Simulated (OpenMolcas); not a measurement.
## Multiconfigurational calculation for Ni⁴⁺

Ni⁴⁺, among 4 point charges of −1.6 e at 1.82 Å, tetrahedron (Td), whose field is part of the energies. Computed at this level: state-averaged SS-CASPT2, IPEA shift 0.25, imaginary shift 0.1 hartree, closed shells 3s 3p correlated, active space 6 electrons in the shell 3d, basis ANO-RCC-VDZP, DKH2 scalar Hamiltonian, spin-orbit coupling by RASSI with atomic mean-field integrals (OpenMolcas).

Input file:
```
&GATEWAY
Coord
1

Ni 0.0 0.0 0.0
Basis=ANO-RCC-VDZP
Group=NoSym
NoMove
AngMom=0.0 0.0 0.0
AMFI
XField
4 Angstrom 0
1.050777 1.050777 1.050777 -1.600000
1.050777 -1.050777 -1.050777 -1.600000
-1.050777 1.050777 -1.050777 -1.600000
-1.050777 -1.050777 1.050777 -1.600000
&SEWARD
&RASSCF
FileOrb=start.orb
Symmetry=1
Spin=5
nActEl=6 0 0
Inactive=9
Ras2=5
CIRoot=5 5 1
SDav=5
CIMx=300
Iter=120 100
PrWF=0.3
OrbListing=Nothing
MaxOrb=0
>>> COPY $Project.JobIph JOB001
&RASSCF
FileOrb=start.orb
Symmetry=1
Spin=3
nActEl=6 0 0
Inactive=9
Ras2=5
CIRoot=45 45 1
SDav=45
CIMx=300
Iter=120 100
PrWF=0.3
OrbListing=Nothing
MaxOrb=0
>>> COPY $Project.JobIph JOB002
&RASSCF
FileOrb=start.orb
Symmetry=1
Spin=1
nActEl=6 0 0
Inactive=9
Ras2=5
CIRoot=50 50 1
SDav=50
CIMx=300
Iter=120 100
PrWF=0.3
OrbListing=Nothing
MaxOrb=0
>>> COPY $Project.JobIph JOB003
&RASSI
NrOfJobIphs=3 5 45 50
1 2 3 4 5
1 2 3 4 5 6 7 8 9 10 11 12 13 14 15 16 17 18 19 20 21 22 23 24 25 26 27
28 29 30 31 32 33 34 35 36 37 38 39 40 41 42 43 44 45
1 2 3 4 5 6 7 8 9 10 11 12 13 14 15 16 17 18 19 20 21 22 23 24 25 26 27
28 29 30 31 32 33 34 35 36 37 38 39 40 41 42 43 44 45 46 47 48 49 50
IphNames
JOB001
JOB002
JOB003
EJob
SpinOrbit
DIPRint=1.0
SOCoupling=1000.0
Subsets=2
Property=9
'ANGMOM' 1 'ANGMOM' 2 'ANGMOM' 3 'MLTPL  1' 1 'MLTPL  1' 2 'MLTPL  1' 3
'AMFI' 1 'AMFI' 2 'AMFI' 3
SOProperty=3
'ANGMOM' 1 'ANGMOM' 2 'ANGMOM' 3
>>> COPY JOB001 $Project.JobIph
&CASPT2
Multistate=5 1 2 3 4 5
NoMult
Frozen=5
IPEA=0.25
Imaginary=0.1
MaxIter=60
WThr=0.0 0.3 0.05
PrWF=0.5
NoMix
>>> COPY JOB002 $Project.JobIph
&CASPT2
Multistate=45 1 2 3 4 5 6 7 8 9 10 11 12 13 14 15 16 17 18 19 20 21 22
23 24 25 26 27 28 29 30 31 32 33 34 35 36 37 38 39 40 41 42 43 44 45
NoMult
Frozen=5
IPEA=0.25
Imaginary=0.1
MaxIter=60
WThr=0.0 0.3 0.05
PrWF=0.5
NoMix
>>> COPY JOB003 $Project.JobIph
&CASPT2
Multistate=50 1 2 3 4 5 6 7 8 9 10 11 12 13 14 15 16 17 18 19 20 21 22
23 24 25 26 27 28 29 30 31 32 33 34 35 36 37 38 39 40 41 42 43 44 45 46
47 48 49 50
NoMult
Frozen=5
IPEA=0.25
Imaginary=0.1
MaxIter=60
WThr=0.0 0.3 0.05
PrWF=0.5
NoMix
```

The file start.orb holds starting orbitals from an earlier step. A driver script formed the levels outside the program, from RASSI's spin-orbit matrix and the CASPT2 energies (for multi-state variants, the effective Hamiltonian), averaged over the components of each term or state. The log and the time are those of the CASPT2 step.

Run as:
```bash
OMP_NUM_THREADS=1 MOLCAS_MEM=1689 MOLCAS_PROJECT=a pymolcas a.inp > a.log  # once for each step of the input, in one work folder
```

The program's output (extracts):
```
--- CASPT2 ---
Orbital specifications:
      -----------------------

      Symmetry species                           1
                                                 a
      Frozen orbitals                            5
      Inactive orbitals                          4
      Active orbitals                            5
      Secondary orbitals                        20
      Deleted orbitals                           0
      Number of basis functions                 34
Type of calculation                        SS-CASPT2
      Fock operator                              state-specific
      IPEA shift                                 0.25
      Real shift                                 0.00
      Imaginary shift                            0.10
      The input orbitals will be transformed to quasi-canonical
Reference energy:       -1522.4505048412
      E2 (Non-variational):      -0.2952380195
      Shift correction:          -0.0000522140
      E2 (Variational):          -0.2952902335
      Total energy:           -1522.7457950747
      Residual norm:              0.0000006372
      Reference weight:           0.96493
      Contributions to the CASPT2 correlation energy
      Active & Virtual Only:         -0.0848262998
      One Inactive Excited:          -0.1470475692
      Two Inactive Excited:          -0.0633641506
Reference energy:       -1522.4505048412
      E2 (Non-variational):      -0.2952383125
      Shift correction:          -0.0000522584
      E2 (Variational):          -0.2952905709
      Total energy:           -1522.7457954121
      Residual norm:              0.0000006433
      Reference weight:           0.96492
      Contributions to the CASPT2 correlation energy
      Active & Virtual Only:         -0.0848279489
      One Inactive Excited:          -0.1470463789
      Two Inactive Excited:          -0.0633639847
::    CASPT2 Root  1     Total energy:  -1522.74579507
::    CASPT2 Root  2     Total energy:  -1522.74579541
::    CASPT2 Root  3     Total energy:  -1522.73974260
::    CASPT2 Root  4     Total energy:  -1522.74018116
::    CASPT2 Root  5     Total energy:  -1522.74017870
--- CASPT2 ---
Orbital specifications:
      -----------------------

      Symmetry species                           1
                                                 a
      Frozen orbitals                            5
      Inactive orbitals                          4
      Active orbitals                            5
      Secondary orbitals                        20
      Deleted orbitals                           0
      Number of basis functions                 34
Type of calculation                        SS-CASPT2
      Fock operator                              state-specific
      IPEA shift                                 0.25
      Real shift                                 0.00
      Imaginary shift                            0.10
      The input orbitals will be transformed to quasi-canonical
Reference energy:       -1522.3184070050
      E2 (Non-variational):      -0.2982518279
      Shift correction:          -0.0000514153
      E2 (Variational):          -0.2983032433
      Total energy:           -1522.6167102483
      Residual norm:              0.0000002271
      Reference weight:           0.96476
      Contributions to the CASPT2 correlation energy
      Active & Virtual Only:         -0.0834978317
      One Inactive Excited:          -0.1573885441
      Two Inactive Excited:          -0.0573654522
Reference energy:       -1522.3184070050
      E2 (Non-variational):      -0.2982661060
      Shift correction:          -0.0000514570
      E2 (Variational):          -0.2983175630
      Total energy:           -1522.6167245681
      Residual norm:              0.0000002265
      Reference weight:           0.96475
      Contributions to the CASPT2 correlation energy
      Active & Virtual Only:         -0.0835007939
      One Inactive Excited:          -0.1573916265
      Two Inactive Excited:          -0.0573736856
::    CASPT2 Root  1     Total energy:  -1522.61671025
::    CASPT2 Root  2     Total energy:  -1522.61672457
::    CASPT2 Root  3     Total energy:  -1522.61672125
::    CASPT2 Root  4     Total energy:  -1522.61625019
::    CASPT2 Root  5     Total energy:  -1522.61620189
::    CASPT2 Root  6     Total energy:  -1522.61321808
::    CASPT2 Root  7     Total energy:  -1522.61343163
::    CASPT2 Root  8     Total energy:  -1522.61334688
::    CASPT2 Root  9     Total energy:  -1522.61256025
::    CASPT2 Root 10     Total energy:  -1522.61257887
::    CASPT2 Root 11     Total energy:  -1522.61255509
::    CASPT2 Root 12     Total energy:  -1522.61838484
::    CASPT2 Root 13     Total energy:  -1522.61850911
::    CASPT2 Root 14     Total energy:  -1522.61838287
::    CASPT2 Root 15     Total energy:  -1522.60810213
::    CASPT2 Root 16     Total energy:  -1522.60668822
::    CASPT2 Root 17     Total energy:  -1522.60686872
::    CASPT2 Root 18     Total energy:  -1522.60665934
::    CASPT2 Root 19     Total energy:  -1522.60205008
::    CASPT2 Root 20     Total energy:  -1522.60206125
::    CASPT2 Root 21     Total energy:  -1522.60171402
::    CASPT2 Root 22     Total energy:  -1522.58797190
::    CASPT2 Root 23     Total energy:  -1522.58595150
::    CASPT2 Root 24     Total energy:  -1522.58630921
::    CASPT2 Root 25     Total energy:  -1522.58587355
::    CASPT2 Root 26     Total energy:  -1522.58497792
::    CASPT2 Root 27     Total energy:  -1522.58521354
::    CASPT2 Root 28     Total energy:  -1522.58137939
::    CASPT2 Root 29     Total energy:  -1522.58140316
::    CASPT2 Root 30     Total energy:  -1522.58136173
--- CASPT2 ---
Orbital specifications:
      -----------------------

      Symmetry species                           1
                                                 a
      Frozen orbitals                            5
      Inactive orbitals                          4
      Active orbitals                            5
      Secondary orbitals                        20
      Deleted orbitals                           0
      Number of basis functions                 34
Type of calculation                        SS-CASPT2
      Fock operator                              state-specific
      IPEA shift                                 0.25
      Real shift                                 0.00
      Imaginary shift                            0.10
      The input orbitals will be transformed to quasi-canonical
Reference energy:       -1522.2529754866
      E2 (Non-variational):      -0.2987197553
      Shift correction:          -0.0000517233
      E2 (Variational):          -0.2987714786
      Total energy:           -1522.5517469652
      Residual norm:              0.0000001553
      Reference weight:           0.96470
      Contributions to the CASPT2 correlation energy
      Active & Virtual Only:         -0.0828397402
      One Inactive Excited:          -0.1617794706
      Two Inactive Excited:          -0.0541005444
Reference energy:       -1522.2529754866
      E2 (Non-variational):      -0.2986491870
      Shift correction:          -0.0000517283
      E2 (Variational):          -0.2987009153
      Total energy:           -1522.5516764019
      Residual norm:              0.0000001557
      Reference weight:           0.96471
      Contributions to the CASPT2 correlation energy
      Active & Virtual Only:         -0.0828314218
      One Inactive Excited:          -0.1617302121
      Two Inactive Excited:          -0.0540875531
::    CASPT2 Root  1     Total energy:  -1522.55174697
::    CASPT2 Root  2     Total energy:  -1522.55167640
::    CASPT2 Root  3     Total energy:  -1522.55122349
::    CASPT2 Root  4     Total energy:  -1522.55105700
::    CASPT2 Root  5     Total energy:  -1522.55104277
::    CASPT2 Root  6     Total energy:  -1522.55140896
::    CASPT2 Root  7     Total energy:  -1522.54803979
::    CASPT2 Root  8     Total energy:  -1522.54797747
::    CASPT2 Root  9     Total energy:  -1522.54800440
::    CASPT2 Root 10     Total energy:  -1522.54830062
::    CASPT2 Root 11     Total energy:  -1522.54812510
::    CASPT2 Root 12     Total energy:  -1522.54816115
::    CASPT2 Root 13     Total energy:  -1522.54901336
::    CASPT2 Root 14     Total energy:  -1522.54975139
::    CASPT2 Root 15     Total energy:  -1522.54980273
::    CASPT2 Root 16     Total energy:  -1522.54977946
::    CASPT2 Root 17     Total energy:  -1522.54292128
::    CASPT2 Root 18     Total energy:  -1522.54305191
::    CASPT2 Root 19     Total energy:  -1522.53913894
::    CASPT2 Root 20     Total energy:  -1522.53927323
::    CASPT2 Root 21     Total energy:  -1522.53934756
::    CASPT2 Root 22     Total energy:  -1522.53510724
::    CASPT2 Root 23     Total energy:  -1522.52070593
::    CASPT2 Root 24     Total energy:  -1522.51862720
::    CASPT2 Root 25     Total energy:  -1522.51865139
::    CASPT2 Root 26     Total energy:  -1522.51254123
::    CASPT2 Root 27     Total energy:  -1522.51255054
::    CASPT2 Root 28     Total energy:  -1522.51256322
::    CASPT2 Root 29     Total energy:  -1522.46914966
::    CASPT2 Root 30     Total energy:  -1522.46916798
```

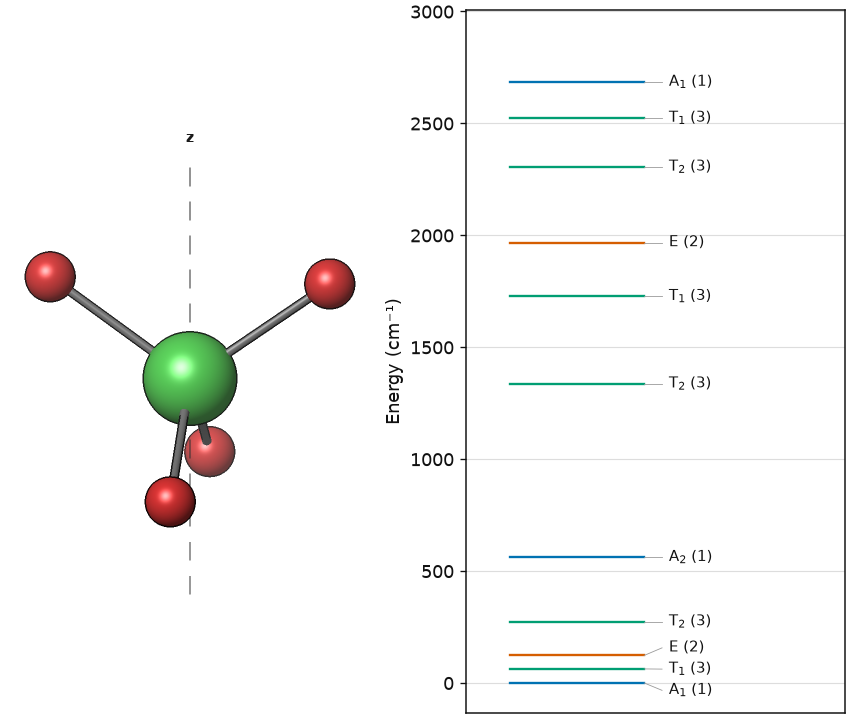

Ni⁴⁺ (3d⁶) among 4 point charges of −1.6 e at 1.82 Å, arranged as: tetrahedron (Td), with its levels. Labels give the representation in O, Td, D4 or D3 as the site allows (double group for half-integer spin) where it could be assigned and, in brackets, the degeneracy; spin-free states, where drawn, share the zero of the spin-orbit levels. The ground level is A₁, non-degenerate, 100 % from states of spin multiplicity 5. The next level lies at 63 cm⁻¹ (T₁).

Results in brief:

- outcome: converged; degenerate states are split by up to 255 cm⁻¹
- energy of the lowest spin-free term: −1522.74580 hartree
- energy of the lowest spin-orbit level: −1522.74858 hartree
- CASPT2 correlation energy: −0.2953 hartree
- largest spread among components of a term: 255.2 cm⁻¹
- lowest reference weight: 0.955
- hardware: 1 thread of Arm Neoverse V2, 24 GiB of memory available, shared host
- wall time: 6.5 s

Remarks:

The components of ³T2, which symmetry makes degenerate, are split by 255 cm⁻¹ in CASPT2, and those of 7 more by over 50 cm⁻¹. This is an artefact; the levels of such states rest on averages and are uncertain by about as much. To bear in mind: point charges lack covalency, field too small at true ligand charges.
